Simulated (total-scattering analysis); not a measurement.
# S(Q) of water

Water at 290 K, in a periodic box of 1200 atoms; classical molecular dynamics, SPC/E water (Berendsen, Grigera and Straatsma, J. Phys. Chem. 91, 6269 (1987)). The density is 1.00 g/cm³. All curves are averages over 12.5 ps.

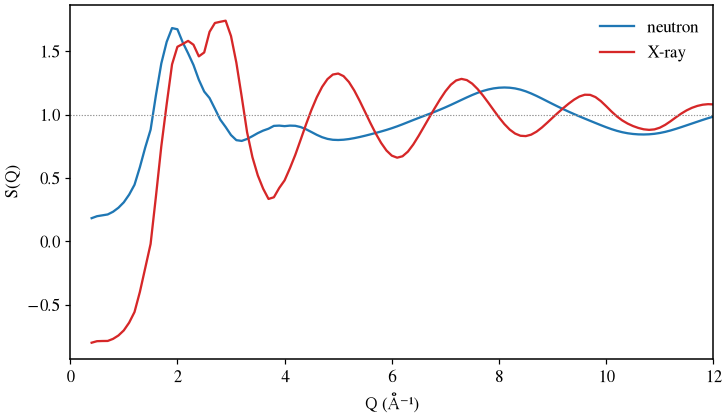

The X-ray curve is highest at Q = 2.86 Å⁻¹ (S ≈ 1.7), the neutron curve at 1.95 Å⁻¹ (S ≈ 1.7). The two differ because they weigh the pairs of atoms differently: O–O counts for 64 % with X-rays (at Q = 0, by the numbers of electrons) and 9 % with neutrons, H–H for 4 % and 49 %. For neutrons all hydrogen is taken as deuterium. The first clear peak of the X-ray curve, at 2.20 Å⁻¹, stands for a repeat length of 2π/Q = 2.86 Å. S(Q) may fall below zero in this (Faber–Ziman) form, because a smooth part from the difference between the atoms, ⟨f²⟩ − ⟨f⟩², is taken off first.

```
pair  share for X-rays at Q = 0 (%)  share for neutrons (%)
 O–O                           64.0                     9.2
 H–H                            4.0                    48.6
 O–H                           32.0                    42.3
```

Values given without a source come from calculations.

Cost of the run (LAMMPS, dynamics of 48800 steps in all, H2O, 1200 atoms): 3.5 min of wall time on 1 thread of Arm Neoverse V2, shared host.
